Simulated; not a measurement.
H$_{2}$O: single-point calculation

- system: H$_{2}$O
- method: RKS B97M-V/def2-TZVPP

The geometry comes from this level: PBE0-D4/def2-TZVP.

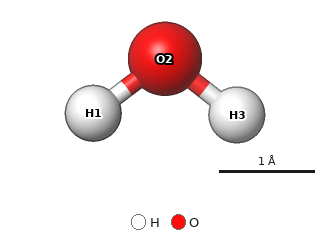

*The structure (ball-and-stick view, seen on its broad side; atoms are numbered from 1 in the order of the input).*

Bond lengths as drawn: H–O 0.96 Å.

### The input
```yaml
crystal:
  periodic: [false, false, false]
  atoms:
    - {symbol: H, position_ang: [1.371366, 0.609619, -0.813237]}
    - {symbol: O, position_ang: [1.046351, 1.439188, -1.169570]}
    - {symbol: H, position_ang: [1.219758, 1.390553, -2.112097]}
basis:
  gaussian: {orbitals: def2-TZVPP}
hamiltonian: {xc: {name: B97M-V}}
```

Run on 4 threads of Intel Xeon @ 2.50GHz, 180 GiB of memory available, shared host.

Launch command:
```bash
dft run in.yaml --threads 4 --pin off --events-out ev --progress --plain --max-ram 9574MiB
```

### What the program printed
```
Functional definition: B97M-V
  name "B97M-V"
  cite "Mardirossian & Head-Gordon, J. Chem. Phys. 142, 074111 (2015) doi:10.1063/1.4907719"
  cite "Becke, J. Chem. Phys. 107, 8554 (1997) doi:10.1063/1.475007"
  cite "Vydrov & Van Voorhis, J. Chem. Phys. 133, 244103 (2010) doi:10.1063/1.3521275"
  # Of w^i u^j: cxij and so on, Table III.
  parameter cx00 = 1.000
  parameter cx01 = 1.308
  parameter cx02 = 1.901
  parameter cx10 = 0.416
  parameter cx11 = 3.070
  parameter css00 = 1.000
  parameter css02 = -1.855
  parameter css10 = -5.668
  parameter css32 = -20.497
  parameter css42 = -20.364
  parameter cos00 = 1.000
  parameter cos01 = 1.573
  parameter cos03 = -6.298
  parameter cos10 = 2.535
  parameter cos32 = -6.427
  parameter b = 6.0
  parameter c = 0.01
  gx(w, u) = cx00 + cx01*u + cx02*u^2 + (cx10 + cx11*u)*w
  gss(w, u) = css00 + css02*u^2 + css10*w + (css32*w^3 + css42*w^4)*u^2
  gos(w, u) = cos00 + cos01*u + cos03*u^3 + cos10*w + cos32*w^3*u^2
  exchange = spin_sum(e_x_unif_s*gx(b97_w, b97_u_x))
  correlation = spin_sum(e_c_pw_mod_same_spin*gss(b97_w, b97_u_same))
      + integral(e_c_pw_mod_opposite_spin*gos(b97_w_opposite, b97_u_opposite)) + vv10(b, c)
269 factors; their error is unknown
mean field evaluation 1: about -2075.4693 eV, gradient 5.3e1 eV
mean field evaluation 2: about -2066.6005 eV, gradient 8.6e1 eV
mean field evaluation 4: about -2079.9325 eV, gradient 5.3e-1 eV
mean field evaluation 8: about -2079.9355 eV, gradient 1.9e-1 eV
mean field -2079.93551410 eV, -76.4362203124 hartree, gradient 2.9e-5 eV, S^2 0.000000; 0 other end points of the search recorded, 0 dependent functions left out
reference -2079.93554092 eV, -76.4362212978 hartree; 5, 5 occupied and 54, 54 virtual orbitals, 269 factors
Total energy: -2079.93554092 eV, -76.4362212978 hartree
```

### Results in brief

| quantity | value |
| --- | --- |
| outcome | converged |
| total energy | −2079.9355 eV |
| SCF solution under orbital rotations | stable |
| wall time | 0.75 s (CPU time 2 s) |
| peak memory | 0.49 GiB |
